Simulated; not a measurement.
## Geometry relaxation, with input and output: FeCo3 (part 1 of 3)

FeCo3 (Pm-3m, 4 atoms in the cell), computed with DFT LDA, scalar-relativistic, plane waves, PAW, PAW set soft_1, spin-polarised.

The structure derives from a Materials Project entry. Figures and captions count atoms from 1; the log counts them from 0 in places.

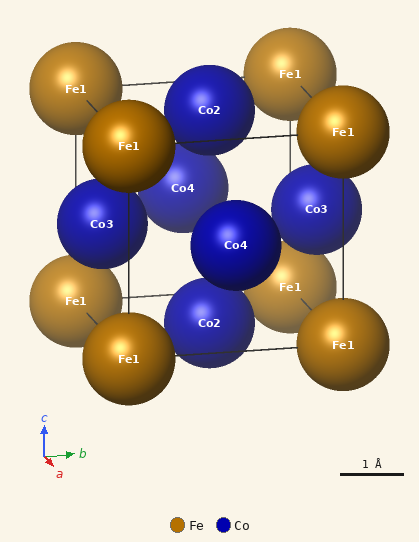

**Figure 1.** The starting structure (spheres-only view of the cell of the calculation, seen slightly off an axis; atoms are numbered from 1 in the order of the input). An atom can appear more than once, as a periodic image.

The input
```yaml
crystal:
  lattice:
    - [3.53570262, 0.0, 0.0]
    - [0.0, 3.53570262, 0.0]
    - [0.0, 0.0, 3.53570262]
  atoms:
    - { symbol: Fe, position: [0.0, 0.0, 0.0], spin: 2.74 }
    - { symbol: Co, position: [0.5, 0.5, 0.0], spin: 1.72 }
    - { symbol: Co, position: [0.5, 0.0, 0.5], spin: 1.72 }
    - { symbol: Co, position: [0.0, 0.5, 0.5], spin: 1.72 }
basis:
  ecutwfc: 520.0
kpoints:
  mp_grid: { grid: [6, 6, 6] }
hamiltonian:
  xc: lda
  pseudopotentials: { kind: paw, paw: { folder: soft_1 } }
scf:
  occupations: { method: gaussian, width: 0.1 }
output:
  forces: true
  stress: true
  eigenvalues: true
  populations: true
magnetization:
  spin_polarized: true
relax:
  adjacent_minimum: "off"
  f_tol: 0.05
  max_steps: 80
  cell: { stress_tol: 0.5 }
```

Hardware: 4 threads of Arm Neoverse N1, 98 GiB of memory available, shared host.

Launch command:
```bash
dft run input.yaml --threads 4 --pin off --max-ram 8192MiB --backend cpu --events-out ev --progress --plain --runs-dir out
```

What the program printed
```
Warning: [file] the record states the generating functional pbe (its physics header spells it `PBE`), which answers neither for hamiltonian.xc's functional nor for the lda family's — results may be inconsistent (PPs are generated against a specific XC)
Warning: [file] the record states the generating functional pbe (its physics header spells it `PBE`), which answers neither for hamiltonian.xc's functional nor for the lda family's — results may be inconsistent (PPs are generated against a specific XC)
Engine: dft, aarch64-unknown-linux-gnu
Pseudopotentials: kind: paw
Pseudopotential: Fe, paw, valence charge 16, recommended cutoff 420 eV (normal), [file]
Pseudopotential: Co, paw, valence charge 17, recommended cutoff 420 eV (normal), [file]
Functional definition: SPW92
  exchange = slater_x
  correlation = pw_c
Crystal: 4 atoms, lattice volume = 44.201 Å³
Basis set: ecut = 520 eV, 1213 PW (Γ)
Bands: 45, of which v1, the nominal top of the filled ones, is band 34 counted from 1 (33 counted from 0)
Symmetry: 48 space group operations
Space group: Pm-3m (ITA 221), of the structure as read, at distance tolerance 3.5e-5 Å
Magnetic group: BNS 221.92 (UNI 1594), of the structure as read, at distance tolerance 3.5e-5 Å
k-points: 20 of 216
Non-local potential: Fe, projectors of the file, l = 0: 3, l = 1: 2, l = 2: 3, l = 3: 1
Non-local potential: Co, projectors of the file, l = 0: 3, l = 1: 2, l = 2: 3, l = 3: 1
PAW form: soft (Blöchl's): semilocal exchange-correlation on the pseudo side does not see the compensation charge
PAW frozen core: Fe, regenerated for the run's functional, and the local potential with it (the file was generated under x = pbe(κ = 0.804, μ = 0.2195149727645171), c = pbe(β = 0.06672455060314922))
PAW frozen core: Co, regenerated for the run's functional, and the local potential with it (the file was generated under x = pbe(κ = 0.804, μ = 0.2195149727645171), c = pbe(β = 0.06672455060314922))
PAW one-centre angular grid: Fe, 590 points (default); XC on 64 Gauss nodes
PAW one-centre angular grid: Co, 590 points (default); XC on 64 Gauss nodes
Initial density: superposition of atomic densities (chi_scale 0.1, normalization cell)
Starting moments: Σ|m| = 7.9 μB on 4 of 4 sites
Initial wavefunctions: pseudopotential atomic-orbital guess
Functional: x = slater, c = lda
SCF iter   1: F=—  HF=-19607.083168 eV  |F-HF|=—  |Δ(HF+E_count)|=         —  Δρ=8.17e-2 (↑4.58e-2 ↓8.17e-2)  dr2=4.57e0  dr2_m=2.15e-1  M=7.288 μB ∫|m|=7.458 μB  β_m=0.30  ethr=3.10e-3  ⟨swp⟩=5.7  Hψ=5792  notcnv=0  defer=20
Mixer restart at iter 1: flushing history
preconditioner: auto → Kerker (q_TF=auto, 2.924 Å⁻¹)  [metal: Δε(μ)=0.049 eV  Ē_g=8.101 eV  σ=0.100 eV  W_gap=0.27  n_scr=18 (ndim 8)  ℏωp=33.0 eV  f_vac=0.000  D(μ)=6.51/eV (n_scr^D=92)]
spin=Collinear: Kerker preconditioning applied to the charge; magnetization (m = ρ↑ − ρ↓) channel mixes plain (no charge-response kernel on spin).
SCF iter   2: F=—  HF=-19605.221533 eV  |F-HF|=—  |Δ(HF+E_count)|=    1.86e0  Δρ=3.33e-2 (↑2.33e-2 ↓3.33e-2)  dr2=3.04e-1  dr2_m=2.37e-1  M=7.479 μB ∫|m|=7.673 μB  β_m=0.34  ethr=3.10e-3  ⟨swp⟩=2.5  Hψ=3101  notcnv=0  defer=144
SCF iter   3: F=—  HF=-19606.254531 eV  |F-HF|=—  |Δ(HF+E_count)|=    1.03e0  Δρ=2.68e-2 (↑2.68e-2 ↓1.38e-2)  dr2=9.46e-2  dr2_m=1.24e-1  M=7.483 μB ∫|m|=7.730 μB  β_m=0.67  ethr=4.54e-4  ⟨swp⟩=2.0  Hψ=2268  notcnv=0  defer=145
SCF iter   4: F=—  HF=-19607.610041 eV  |F-HF|=—  |Δ(HF+E_count)|=         —  Δρ=2.59e-2 (↑2.59e-2 ↓1.95e-2)  dr2=4.78e-1  dr2_m=1.77e-2  M=7.369 μB ∫|m|=7.680 μB  β_m=0.67  ethr=1.41e-4  ⟨swp⟩=2.6  Hψ=3092  notcnv=0  defer=144
Mixer restart at iter 4: flushing history
SCF iter   5: F=—  HF=-19607.961411 eV  |F-HF|=—  |Δ(HF+E_count)|=   3.51e-1  Δρ=1.63e-2 (↑1.63e-2 ↓1.02e-2)  dr2=1.36e-1  dr2_m=1.65e-2  M=7.131 μB ∫|m|=7.473 μB  β_m=0.55  ethr=1.41e-4  ⟨swp⟩=3.0  Hψ=3903  notcnv=0  defer=146
SCF iter   6: F=—  HF=-19607.908093 eV  |F-HF|=—  |Δ(HF+E_count)|=   5.33e-2  Δρ=6.32e-3 (↑4.41e-3 ↓6.32e-3)  dr2=7.07e-3  dr2_m=1.01e-2  M=7.113 μB ∫|m|=7.460 μB  β_m=0.77  ethr=1.41e-4  ⟨swp⟩=2.7  Hψ=3307  notcnv=0  defer=142
SCF iter   7: F=—  HF=-19607.920438 eV  |F-HF|=—  |Δ(HF+E_count)|=   1.23e-2  Δρ=4.59e-3 (↑1.63e-3 ↓4.59e-3)  dr2=1.12e-2  dr2_m=1.56e-3  M=7.083 μB ∫|m|=7.433 μB  β_m=0.89  ethr=1.05e-5  ⟨swp⟩=2.4  Hψ=2962  notcnv=0  defer=142
SCF iter   8: F=—  HF=-19607.931216 eV  |F-HF|=—  |Δ(HF+E_count)|=   1.08e-2  Δρ=6.83e-3 (↑6.83e-3 ↓2.49e-3)  dr2=1.85e-2  dr2_m=2.82e-3  M=7.013 μB ∫|m|=7.365 μB  β_m=0.67  ethr=1.05e-5  ⟨swp⟩=2.0  Hψ=3453  notcnv=0  defer=143  recentre
SCF iter   9: F=—  HF=-19607.923101 eV  |F-HF|=—  |Δ(HF+E_count)|=   8.11e-3  Δρ=3.87e-3 (↑1.53e-3 ↓3.87e-3)  dr2=8.48e-3  dr2_m=9.36e-4  M=7.069 μB ∫|m|=7.421 μB  β_m=0.55  ethr=1.05e-5  ⟨swp⟩=2.0  Hψ=3441  notcnv=0  defer=142
SCF iter  10: F=—  HF=-19607.922173 eV  |F-HF|=—  |Δ(HF+E_count)|=   9.28e-4  Δρ=1.32e-3 (↑5.05e-4 ↓1.32e-3)  dr2=9.26e-4  dr2_m=1.23e-4  M=7.047 μB ∫|m|=7.399 μB  β_m=0.78  ethr=1.05e-5  ⟨swp⟩=2.0  Hψ=2270  notcnv=0  defer=141
SCF iter  11: F=—  HF=-19607.922018 eV  |F-HF|=—  |Δ(HF+E_count)|=   1.55e-4  Δρ=3.18e-4 (↑6.46e-5 ↓3.18e-4)  dr2=3.73e-5  dr2_m=1.06e-5  M=7.037 μB ∫|m|=7.390 μB  β_m=0.89  ethr=1.38e-6  ⟨swp⟩=2.0  Hψ=2263  notcnv=0  defer=142
SCF iter  12: F=—  HF=-19607.922015 eV  |F-HF|=—  |Δ(HF+E_count)|=   3.61e-6  Δρ=4.11e-5 (↑4.11e-5 ↓2.50e-5)  dr2=1.99e-6  dr2_m=3.98e-8  M=7.036 μB ∫|m|=7.389 μB  β_m=0.88  ethr=5.56e-8  ⟨swp⟩=1.9  Hψ=2231  notcnv=0  defer=142
SCF iter  13: F=—  HF=-19607.922014 eV  |F-HF|=—  |Δ(HF+E_count)|=   2.26e-7  Δρ=2.64e-5 (↑7.24e-6 ↓2.64e-5)  dr2=1.94e-7  dr2_m=8.55e-8  M=7.036 μB ∫|m|=7.389 μB  β_m=0.94  ethr=2.96e-9  ⟨swp⟩=1.8  Hψ=2242  notcnv=0  defer=142
SCF iter  14: F=—  HF=-19607.922014 eV  |F-HF|=—  |Δ(HF+E_count)|=   8.61e-8  Δρ=8.62e-6 (↑5.76e-6 ↓8.62e-6)  dr2=1.37e-8  dr2_m=1.67e-8  M=7.037 μB ∫|m|=7.389 μB  β_m=0.97  ethr=2.90e-10  ⟨swp⟩=2.2  Hψ=2519  notcnv=0  defer=142
SCF iter  15: F=-19607.922014 eV  HF=-19607.922014 eV  |F-HF|=6.65e-8  |Δ(HF+E_count)|=   7.55e-9  Δρ=1.03e-5 (↑3.75e-6 ↓1.03e-5)  dr2=7.70e-8  dr2_m=8.11e-9  M=7.037 μB ∫|m|=7.389 μB  ethr=2.05e-11  ⟨swp⟩=7.0  Hψ=6777  notcnv=0
SCF 1 converged in 15 iterations: F = -19607.922014 eV  dr2 = 7.70e-8
  greatest PAW one-centre occupation: 1.002 electrons in one spin orbital (limit 2), on the Co atom at site 3 (counted from 0), in its partial waves of l = 1
relax step   1: F+E_penalty+E_count = -19607.92201436 eV  Δ(F+E_penalty+E_count) = +0.000e0 eV  max|allowed force component| = 3.162e-29 eV/Å  Δτ_max = 0.0000 Å  P = -17.564 GPa  Ω = 44.201 Å³  (15 SCF iters, dr2 threshold 1.00e-7 eV, accepted)
Crystal: 4 atoms, lattice volume = 42.143 Å³
Basis set: ecut = 520 eV, 1141 PW (Γ)
Initial density: handed on by an earlier stage of this run
Starting moments: Σ|m| = 7.9 μB on 4 of 4 sites; this step starts from the density that it was given
Initial wavefunctions: those handed on with the density
iter 1 solved again at ethr=8.23e-5 eV; its pass at ethr=3.10e-3 eV (dr2=5.51e-2 eV) is discarded
SCF iter   1: F=—  HF=-19608.117175 eV  |F-HF|=—  |Δ(HF+E_count)|=         —  Δρ=2.06e-2 (↑2.06e-2 ↓8.09e-3)  dr2=5.60e-2  dr2_m=7.57e-2  M=6.658 μB ∫|m|=6.981 μB  β_m=0.30  ethr=8.23e-5  ⟨swp⟩=1.2  Hψ=7726  notcnv=0
preconditioner: auto → Kerker (q_TF=auto, 2.947 Å⁻¹)  [metal: Δε(μ)=0.023 eV  Ē_g=8.690 eV  σ=0.100 eV  W_gap=0.13  n_scr=18 (ndim 8)  ℏωp=33.8 eV  f_vac=0.000  D(μ)=5.77/eV (n_scr^D=80)]
spin=Collinear: Kerker preconditioning applied to the charge; magnetization (m = ρ↑ − ρ↓) channel mixes plain (no charge-response kernel on spin).
SCF iter   2: F=—  HF=-19608.091456 eV  |F-HF|=—  |Δ(HF+E_count)|=   2.57e-2  Δρ=9.97e-3 (↑9.97e-3 ↓7.13e-3)  dr2=4.92e-3  dr2_m=2.76e-2  M=6.687 μB ∫|m|=7.012 μB  β_m=0.45  ethr=8.23e-5  ⟨swp⟩=2.1  Hψ=2733  notcnv=0
SCF iter   3: F=—  HF=-19608.094826 eV  |F-HF|=—  |Δ(HF+E_count)|=   3.37e-3  Δρ=4.19e-3 (↑4.19e-3 ↓3.77e-3)  dr2=2.38e-4  dr2_m=6.04e-3  M=6.667 μB ∫|m|=6.992 μB  β_m=0.59  ethr=7.35e-6  ⟨swp⟩=2.0  Hψ=2663  notcnv=0
SCF iter   4: F=—  HF=-19608.098384 eV  |F-HF|=—  |Δ(HF+E_count)|=   3.56e-3  Δρ=1.49e-3 (↑9.07e-4 ↓1.49e-3)  dr2=1.57e-3  dr2_m=3.63e-5  M=6.654 μB ∫|m|=6.977 μB  β_m=0.79  ethr=3.55e-7  ⟨swp⟩=2.0  Hψ=3171  notcnv=0
SCF iter   5: F=—  HF=-19608.098300 eV  |F-HF|=—  |Δ(HF+E_count)|=   8.46e-5  Δρ=1.14e-3 (↑1.05e-3 ↓1.14e-3)  dr2=1.29e-3  dr2_m=1.11e-5  M=6.645 μB ∫|m|=6.967 μB  β_m=0.59  ethr=3.55e-7  ⟨swp⟩=2.0  Hψ=3162  notcnv=0
SCF iter   6: F=—  HF=-19608.098067 eV  |F-HF|=—  |Δ(HF+E_count)|=   2.33e-4  Δρ=3.36e-4 (↑3.36e-4 ↓1.98e-4)  dr2=3.89e-5  dr2_m=2.47e-6  M=6.642 μB ∫|m|=6.963 μB  β_m=0.80  ethr=3.55e-7  ⟨swp⟩=2.0  Hψ=3041  notcnv=0
SCF iter   7: F=—  HF=-19608.098141 eV  |F-HF|=—  |Δ(HF+E_count)|=   7.37e-5  Δρ=6.18e-5 (↑3.86e-5 ↓6.18e-5)  dr2=9.14e-7  dr2_m=7.18e-7  M=6.644 μB ∫|m|=6.966 μB  β_m=0.90  ethr=5.80e-8  ⟨swp⟩=2.0  Hψ=3024  notcnv=0
SCF iter   8: F=—  HF=-19608.098141 eV  |F-HF|=—  |Δ(HF+E_count)|=   2.49e-7  Δρ=3.85e-5 (↑1.30e-5 ↓3.85e-5)  dr2=9.09e-7  dr2_m=6.87e-8  M=6.644 μB ∫|m|=6.966 μB  β_m=0.95  ethr=1.36e-9  ⟨swp⟩=1.7  Hψ=2101  notcnv=0
SCF iter   9: F=—  HF=-19608.098141 eV  |F-HF|=—  |Δ(HF+E_count)|=   3.93e-8  Δρ=4.71e-6 (↑4.71e-6 ↓3.10e-6)  dr2=3.97e-8  dr2_m=6.42e-10  M=6.644 μB ∫|m|=6.966 μB  β_m=0.90  ethr=1.36e-9  ⟨swp⟩=1.8  Hψ=2210  notcnv=0
SCF iter  10: F=—  HF=-19608.098141 eV  |F-HF|=—  |Δ(HF+E_count)|=   5.25e-9  Δρ=7.79e-6 (↑2.56e-6 ↓7.79e-6)  dr2=3.10e-8  dr2_m=3.66e-9  M=6.644 μB ∫|m|=6.966 μB  β_m=0.95  ethr=5.92e-11  ⟨swp⟩=2.1  Hψ=2506  notcnv=0
SCF iter  11: F=-19608.098141 eV  HF=-19608.098141 eV  |F-HF|=4.86e-8  |Δ(HF+E_count)|=   6.29e-9  Δρ=7.99e-6 (↑3.71e-6 ↓7.99e-6)  dr2=5.18e-8  dr2_m=3.45e-9  M=6.644 μB ∫|m|=6.966 μB  ethr=4.63e-11  ⟨swp⟩=2.0  Hψ=5044  notcnv=0
SCF 2 converged in 11 iterations: F = -19608.098141 eV  dr2 = 5.18e-8
  greatest PAW one-centre occupation: 1.002 electrons in one spin orbital (limit 2), on the Co atom at site 2 (counted from 0), in its partial waves of l = 1
relax step   2: F+E_penalty+E_count = -19608.09814075 eV  Δ(F+E_penalty+E_count) = -1.761e-1 eV  max|allowed force component| = 5.375e-29 eV/Å  Δτ_max = 0.0000 Å  P = -9.252 GPa  Ω = 42.143 Å³  energy of the carried Pulay correction = +2.698e-4 eV  (11 SCF iters, dr2 threshold 4.00e-7 eV, accepted)
Crystal: 4 atoms, lattice volume = 40.067 Å³
Basis set: ecut = 520 eV, 1045 PW (Γ)
iter 1 solved again at ethr=1.35e-4 eV; its pass at ethr=3.10e-3 eV (dr2=9.01e-2 eV) is discarded
SCF iter   1: F=—  HF=-19608.204313 eV  |F-HF|=—  |Δ(HF+E_count)|=         —  Δρ=3.84e-2 (↑3.84e-2 ↓2.17e-2)  dr2=9.15e-2  dr2_m=3.26e-1  M=5.876 μB ∫|m|=6.162 μB  β_m=0.30  ethr=1.35e-4  ⟨swp⟩=1.2  Hψ=7690  notcnv=0
preconditioner: auto → Kerker (q_TF=auto, 2.972 Å⁻¹)  [metal: Δε(μ)=0.033 eV  Ē_g=8.999 eV  σ=0.100 eV  W_gap=0.18  n_scr=18 (ndim 8)  ℏωp=34.7 eV  f_vac=0.000  D(μ)=6.43/eV (n_scr^D=92)]
spin=Collinear: Kerker preconditioning applied to the charge; magnetization (m = ρ↑ − ρ↓) channel mixes plain (no charge-response kernel on spin).
SCF iter   2: F=—  HF=-19608.148889 eV  |F-HF|=—  |Δ(HF+E_count)|=   5.54e-2  Δρ=1.76e-2 (↑1.76e-2 ↓1.42e-2)  dr2=7.13e-3  dr2_m=9.17e-2  M=6.005 μB ∫|m|=6.290 μB  β_m=0.45  ethr=1.35e-4  ⟨swp⟩=2.2  Hψ=2734  notcnv=0
SCF iter   3: F=—  HF=-19608.150432 eV  |F-HF|=—  |Δ(HF+E_count)|=   1.54e-3  Δρ=8.42e-3 (↑8.42e-3 ↓7.19e-3)  dr2=1.15e-3  dr2_m=2.21e-2  M=5.977 μB ∫|m|=6.256 μB  β_m=0.56  ethr=1.06e-5  ⟨swp⟩=2.0  Hψ=2816  notcnv=0
SCF iter   4: F=—  HF=-19608.152987 eV  |F-HF|=—  |Δ(HF+E_count)|=   2.55e-3  Δρ=1.36e-3 (↑1.36e-3 ↓1.18e-3)  dr2=1.80e-3  dr2_m=1.82e-5  M=5.991 μB ∫|m|=6.264 μB  β_m=0.78  ethr=1.72e-6  ⟨swp⟩=2.0  Hψ=2822  notcnv=0
SCF iter   5: F=—  HF=-19608.152830 eV  |F-HF|=—  |Δ(HF+E_count)|=   1.57e-4  Δρ=1.18e-3 (↑1.18e-3 ↓8.99e-4)  dr2=1.01e-3  dr2_m=4.89e-5  M=5.968 μB ∫|m|=6.238 μB  β_m=0.62  ethr=1.72e-6  ⟨swp⟩=2.0  Hψ=3178  notcnv=0
SCF iter   6: F=—  HF=-19608.152621 eV  |F-HF|=—  |Δ(HF+E_count)|=   2.10e-4  Δρ=5.31e-4 (↑5.31e-4 ↓2.91e-4)  dr2=9.64e-5  dr2_m=1.21e-5  M=5.967 μB ∫|m|=6.238 μB  β_m=0.78  ethr=1.51e-6  ⟨swp⟩=2.1  Hψ=2592  notcnv=0
SCF iter   7: F=—  HF=-19608.152702 eV  |F-HF|=—  |Δ(HF+E_count)|=   8.14e-5  Δρ=3.05e-4 (↑3.05e-4 ↓1.81e-4)  dr2=4.47e-6  dr2_m=2.06e-5  M=5.968 μB ∫|m|=6.238 μB  β_m=0.89  ethr=1.44e-7  ⟨swp⟩=2.0  Hψ=2501  notcnv=0
SCF iter   8: F=—  HF=-19608.152702 eV  |F-HF|=—  |Δ(HF+E_count)|=   1.17e-7  Δρ=6.88e-5 (↑6.88e-5 ↓6.66e-5)  dr2=3.70e-6  dr2_m=7.99e-7  M=5.967 μB ∫|m|=6.237 μB  β_m=0.95  ethr=6.67e-9  ⟨swp⟩=2.0  Hψ=3014  notcnv=0
SCF iter   9: F=—  HF=-19608.152702 eV  |F-HF|=—  |Δ(HF+E_count)|=   1.41e-8  Δρ=2.39e-5 (↑2.39e-5 ↓2.29e-5)  dr2=1.97e-7  dr2_m=1.24e-7  M=5.967 μB ∫|m|=6.238 μB  β_m=0.97  ethr=5.52e-9  ⟨swp⟩=2.0  Hψ=2284  notcnv=0
SCF iter  10: F=—  HF=-19608.152702 eV  |F-HF|=—  |Δ(HF+E_count)|=   1.07e-7  Δρ=1.65e-5 (↑7.33e-6 ↓1.65e-5)  dr2=1.77e-7  dr2_m=9.26e-9  M=5.967 μB ∫|m|=6.238 μB  β_m=0.99  ethr=2.94e-10  ⟨swp⟩=1.7  Hψ=2154  notcnv=0
SCF iter  11: F=-19608.152702 eV  HF=-19608.152702 eV  |F-HF|=1.18e-8  |Δ(HF+E_count)|=   7.13e-9  Δρ=3.76e-6 (↑2.17e-6 ↓3.76e-6)  dr2=1.16e-8  dr2_m=8.41e-10  M=5.967 μB ∫|m|=6.238 μB  ethr=2.64e-10  ⟨swp⟩=2.4  Hψ=5257  notcnv=0
the search or the solves at the SCF's close seem to have found levels that the self-consistency loop had missed (the run counts 1). By its estimate they hold under 1e-12 electrons; where the run keeps them, the occupations were computed again with them
SCF 3 converged in 11 iterations: F = -19608.152702 eV  dr2 = 1.16e-8
relax step   3: F+E_penalty+E_count = -19608.15270192 eV  Δ(F+E_penalty+E_count) = -5.456e-2 eV  max|allowed force component| = 1.042e-29 eV/Å  Δτ_max = 0.0000 Å  P = +1.010 GPa  Ω = 40.067 Å³  energy of the carried Pulay correction = +5.552e-4 eV  (11 SCF iters, dr2 threshold 4.00e-7 eV, accepted)
Crystal: 4 atoms, lattice volume = 40.257 Å³
iter 1 solved again at ethr=1.75e-6 eV; its pass at ethr=3.10e-3 eV (dr2=1.17e-3 eV) is discarded
```
